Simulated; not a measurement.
# GaAs (F-43m): G0W0 against the exchange fraction of its start, part 2 of 2

Aim: G0W0 for GaAs (F-43m) as the exact-exchange fraction of the start is raised.

G0W0 on a series of starts, plane waves, PAW. Known limits of the many-body steps: not at the basis limit; mesh may overstate the screening; no spin-orbit coupling; coarse k mesh.

So far. Step 5 (Start PBE with 40 % screened exact exchange): Against the run with 6×6×6 mesh, 188 empty bands, screening to 150 eV, PAW set soft_1 files on PBE with 35 % screened exact exchange, the gap moves by +0.09 eV, while the start moved by +0.21 eV.

### Step 6. Start PBE with 60 % screened exact exchange

This step: G0W0 on PBE, screened, (fraction 0.6, omega 0.2078 1/A), plane waves, PAW; PAW set soft_1.

input.yaml reads:

```yaml
crystal:
  lattice:
    - [0.0, 2.82685, 2.82685]
    - [2.82685, 0.0, 2.82685]
    - [2.82685, 2.82685, 0.0]
  atoms:
    - { symbol: Ga, position: [0.0, 0.0, 0.0] }
    - { symbol: As, position: [0.25, 0.25, 0.25] }
kpoints:
  mp_grid: { grid: [6, 6, 6] }
hamiltonian:
  xc:
    exchange: pbe
    correlation: pbe
    exx: { coeff: 0.6, omega: 0.2078 }
  pseudopotentials: { kind: paw, paw: { folder: soft_1 } }
scf:
  occupations: { method: fixed }
gw:
  n_empty_bands: 188
  ecut_chi: 150.0
  qp_bands: [v2, c2]
  qp_kpoints: band_edges
  screening: { model: contour_deformation }
```

The run is started by

```bash
dft run input.yaml --threads 3 --pin off --max-ram 92160MiB --backend cuda --events-out ev --progress --plain --runs-dir out --devices 1 --max-vram 13GiB
```

Numbers of over 12 decimals in the logs are rounded to 6 here.

The log of the run:

```text
GPUs: using 1 of 1 available (devices: 1).
[...]
GPU FFT provider: cuFFT
GPU libraries: cuBLAS 13.8.2, cuFFT 12.4.0, cuSOLVER 12.3.4
Crystal: 2 atoms, lattice volume = 45.179 Å³
Basis set: ecut = 420 eV, 893 PW (Γ)
Bands: 18, of which v1, the nominal top of the filled ones, is band 14 counted from 1 (13 counted from 0)
Symmetry: 24 space group operations
[...]
k-points: 16 of 216 (time reversal used)
[...]
1    15     10.6640    -9.3570    -3.7648   -12.7603  0.8276    10.3034    10.3025  root
     1    16     13.2511    -7.3885    -4.0080   -10.9688  0.8163    12.8252    12.8235  root
[...]
12    13      3.6639   -15.6502     1.5751   -14.4734  0.8014     4.0605     4.0622  root
    12    14      3.6639   -15.6502     1.5751   -14.4734  0.8014     4.0605     4.0622  root
    12    15      9.8555    -6.1919    -3.4973    -9.4218  0.8360     9.5886     9.5881  root
    12    16     10.2268    -7.3144    -3.5374   -10.5939  0.8325     9.9693     9.9688  root
[key lines of the parts left out:]
Free energy (F): -8644.405501 eV
Fermi energy:    6.867742 eV
```

Wall time 43 s (1 × NVIDIA H100 80GB HBM3 (shared by 6 runs) with 3 threads of AMD EPYC 7R13 (Zen 3), shared host); peak memory 1.5 GiB.

This step gave:

| Property | Result |
| --- | --- |
| bands summed | 202 |
| RPA ε∞ on this mesh (eigenvalues) | 7.155, 7.155, 7.155 |
| plane waves in the screening matrix | 169 |
| G0W0 gap on the mesh | 2.357 eV |
| k of the valence top | 0, 0, 0 |
| k of the conduction bottom | 0, 0, 0 |
| starting gap on the mesh | 2.907 eV |
| least direct G0W0 gap on the computed points | 2.357 eV |

Against the run with 6×6×6 mesh, 188 empty bands, screening to 150 eV, PAW set soft_1 files on PBE with 40 % screened exact exchange, the gap moves by +0.35 eV, while the start moved by +0.88 eV.

### Step 7. Start PBE with 90 % screened exact exchange

This step: G0W0 on PBE, screened, (fraction 0.9, omega 0.2078 1/A), plane waves, PAW; PAW set soft_1.

Changes to input.yaml since step 6:

```diff
@@ -14,3 +14,3 @@
     correlation: pbe
-    exx: { coeff: 0.6, omega: 0.2078 }
+    exx: { coeff: 0.9, omega: 0.2078 }
   pseudopotentials: { kind: paw, paw: { folder: soft_1 } }
```

The log of the run:

```text
GPUs: using 1 of 1 available (devices: 1).
[...]
GPU FFT provider: cuFFT
GPU libraries: cuBLAS 13.8.2, cuFFT 12.4.0, cuSOLVER 12.3.4
Crystal: 2 atoms, lattice volume = 45.179 Å³
Basis set: ecut = 420 eV, 893 PW (Γ)
Bands: 18, of which v1, the nominal top of the filled ones, is band 14 counted from 1 (13 counted from 0)
Symmetry: 24 space group operations
[...]
k-points: 16 of 216 (time reversal used)
[...]
1    15     11.3209    -8.8019    -3.6523   -11.7590  0.8469    10.6283    10.6256  root
     1    16     13.7868    -7.1260    -3.7949   -10.2266  0.8382    13.0960    13.0926  root
[...]
12    13      2.8240   -15.6531     1.4114   -15.2771  0.8247     3.8518     3.8595  root
    12    14      2.8240   -15.6531     1.4114   -15.2771  0.8247     3.8518     3.8595  root
    12    15     10.1094    -5.9033    -3.3698    -8.9402  0.8545     9.7771     9.7764  root
    12    16     10.5787    -6.9592    -3.4049    -9.9793  0.8519    10.1946    10.1938  root
[key lines of the parts left out:]
Free energy (F): -8647.095109 eV
Fermi energy:    6.251314 eV
```

Elapsed: 43 s, on 1 × NVIDIA H100 80GB HBM3 (shared by 6 runs) with 3 threads; peak memory 1.5 GiB; 57 s of CPU time.

Numbers from this step:

- bands summed: 202
- RPA ε∞ on this mesh (eigenvalues): 5.427, 5.427, 5.427
- plane waves in the screening matrix: 169
- G0W0 gap on the mesh: 2.880 eV
- k of the valence top: 0, 0, 0
- k of the conduction bottom: 0, -0.5, -0.5
- starting gap on the mesh: 3.858 eV
- least direct G0W0 gap on the computed points: 2.885 eV

Against the run with 6×6×6 mesh, 188 empty bands, screening to 150 eV, PAW set soft_1 files on PBE with 60 % screened exact exchange, the gap moves by +0.52 eV, while the start moved by +0.95 eV.

### Step 8. The series

All with 6×6×6 mesh, 188 empty bands, screening to 150 eV, PAW set soft_1 files. The hybrids mix exact exchange into PBE, at short range alone; the row at zero is PBE. Times are wall times on 1 × NVIDIA H100 80GB HBM3 (shared by 6 runs) with 3 threads of AMD EPYC 7R13 (Zen 3), shared host. The host was busy with other work, so they are no guide to cost.

```csv
exact-exchange fraction,starting gap (eV),G0W0 gap (eV),shift (eV),mean RPA ε∞,time
0,0.52,1.23,+0.72,50.13,25 s
0.15,1.04,1.56,+0.51,16.92,62 s
0.35,1.82,1.92,+0.10,10.11,37 s
0.4,2.03,2.01,−0.02,9.30,31 s
0.6,2.91,2.36,−0.55,7.16,43 s
0.9,3.86,2.88,−0.98,5.43,43 s
```

How the two edges are built up, in eV (the quasiparticle level is the starting level plus Σx plus Σc less Vxc):

```csv
run,edge,start,Σx,Σc,Vxc,Z,QP
PBE,valence top,7.93,-16.87,1.04,-15.32,0.75,7.43
PBE,conduction bottom,8.45,-12.04,-3.79,-16.05,0.76,8.66
PBE with 90 % screened exact exchange,valence top,6.25,-16.60,0.81,-16.44,0.84,6.90
PBE with 90 % screened exact exchange,conduction bottom,10.11,-5.90,-3.37,-8.94,0.85,9.78
```

For a hybrid start, Vxc holds its share of exact exchange.

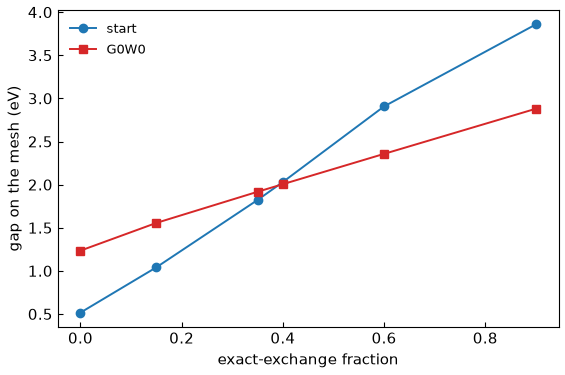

Starting and G0W0 gaps against the exact-exchange fraction.

### Step 9. Outcome

| Property | Result |
| --- | --- |
| PBE | start 0.52 eV, G0W0 1.23 eV |
| PBE with 15 % screened exact exchange | start 1.04 eV, G0W0 1.56 eV |
| PBE with 35 % screened exact exchange | start 1.82 eV, G0W0 1.92 eV |
| PBE with 40 % screened exact exchange | start 2.03 eV, G0W0 2.01 eV |
| PBE with 60 % screened exact exchange | start 2.91 eV, G0W0 2.36 eV |
| PBE with 90 % screened exact exchange | start 3.86 eV, G0W0 2.88 eV |
| known limits | not at the basis limit; mesh may overstate the screening; no spin-orbit coupling; coarse k mesh |

From 0 to 0.9 the starting gap changes by +3.34 eV and the G0W0 gap by +1.65 eV, while the mean ε∞ goes from 50.13 to 5.43. Between PBE with 60 % screened exact exchange and PBE with 90 % screened exact exchange the G0W0 conduction edge passes to a state of another character (Σx -10.7 against -5.9 eV), so the series joins unlike states. Near the crossing the other state may lie outside the window of levels solved, and the gap is then an upper bound. Against experiment, by G0W0@PBE: the direct gap of 1.23 eV lies −0.28 eV from the measured 1.51 eV (exciton, 77 K, 2020); the direct gap of 1.23 eV lies −0.18 eV from the measured 1.418 ± 0.005 eV (direct, 300 K, 2008); the direct gap of 1.23 eV lies −0.19 eV from the measured 1.42 eV (direct, 300 K, 2004); the direct gap of 1.23 eV lies −0.18 eV from the measured 1.412 ± 0.01 eV (direct, 300 K, 2008). An exciton line or allowed optical edge lies below the quasiparticle gap by the binding energy; a forbidden edge can push the onset above it. The fundamental gap at the top of the series is 2.88 eV. These are gaps on a coarse mesh. The calculation has static nuclei and no excitons; a measured gap holds zero-point and thermal motion, which mostly lowers it. Bands and cutoff are finite, so the gap is not at the basis limit. The miss can reach some tenths of an eV and take either sign; the mesh is an error of its own. The 6×6×6 mesh is coarse for this cell (its supercell is 24 Å along the shortest edge). The RPA ε∞ on it, from the PBE start, is 50.13; such meshes misread the long-range screening, most where the gap is narrow. For the PBE start: The RPA ε∞ on this mesh reaches over 25; with a narrow direct gap a coarse mesh can overstate it, and the correction is then too small. The many-body steps are scalar-relativistic: spin-orbit coupling is not in them.

[Paths, hosts, dates, memory and timing lines, banners, echoed tables and standing remarks are left out of the program output.]

[Logs are printed without paths, hosts, clocks, repeated set-up lines and the standing remarks that a program may print on its own settings, such as how far it seeks lower states.]

[Runs of the session that timed out or met a known fault of the program may be left out.]

[Cells called generated may have been cut or substituted from an entry of the Crystallography Open Database or the Materials Project.]

[Hosts, paths, dates, database ids (printed as entryN), source tags and the programs' standing remarks are cut or masked in the printed files.]
